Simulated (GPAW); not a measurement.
KI (Fm-3m): refractive index against wavelength

The refractive index of KI (Fm-3m) below the direct gap (3.98 eV on the mesh) is read from one computed spectrum, n = √(Re ε).

Cell: a, b, c = 4.996, 4.996, 4.996 Å (primitive vectors), 2 atoms.

Method: GPAW 26.7.0, PBE, RPA, k-mesh 9×9×9, local fields up to 50 eV, Lorentzian half width 0.15 eV.

Launch of the response step: `OMP_NUM_THREADS=1 python df.py`. The run took 1.8 min, its band step included, on 1 thread of Arm Neoverse V2, with other jobs on the host.

| wavelength (nm) | photon energy E (eV) | n |
| --- | --- | --- |
| 1310 | 0.946 | 1.6251 |
| 1064 | 1.165 | 1.6294 |
| 850 | 1.459 | 1.6368 |
| 700 | 1.771 | 1.6469 |
| 633 | 1.959 | 1.6542 |
| 532 | 2.331 | 1.6721 |
| 450 | 2.755 | ? |

In the single-oscillator model n² − 1 = E₀E_d/(E₀² − E²), so 1/(n² − 1) = E₀/E_d − E²/(E₀E_d) is linear in E².

Working, on the rows shown:

| x = E² (eV²) | y = 1/(n² − 1) |
| --- | --- |
| 0.895757 | 0.609403 |
| 1.35784 | 0.60425 |
| 2.12762 | 0.595552 |
| 3.13716 | 0.584017 |
| 3.83641 | 0.575912 |
| 5.43137 | 0.556818 |

Means: x̄ = 2.7977, ȳ = 0.58766. Σ(x − x̄)(y − ȳ) = -0.1652, Σ(x − x̄)² = 14.27. Slope = -0.1652 / 14.27 = -0.01158; intercept = ȳ − slope · x̄ = 0.62005. Turned back into n, the line misses the rows shown by at most 0.00034.

**Question.** Predict the last column of the withheld row from the fit.

**Answer.** At x = 7.5912 the line gives y = 0.53217, that is 1.6968. The run gave 1.6992, so the extrapolation is off by 0.0024, 3 % of the range in the table.

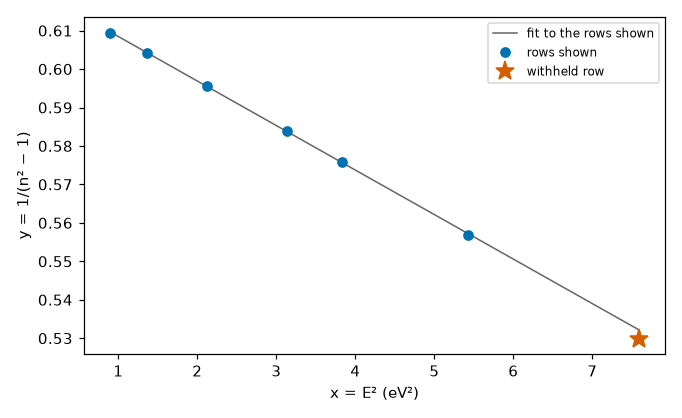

Refitted with all rows, the slope is -0.01186 and the intercept 0.62069. These give E₀ = √(intercept/−slope) = 7.24 eV and E_d = E₀/intercept = 11.7 eV; E₀ is 1.8 times the direct gap. The electronic limit at long wavelengths, without lattice vibrations, is n = √(1 + 1/intercept) = 1.616. Excitons are left out; PBE gaps are as a rule too small. The values come from a sum over the points of one k-mesh and carry its error, which grows as the direct gap shrinks. Spin-orbit coupling is left out.
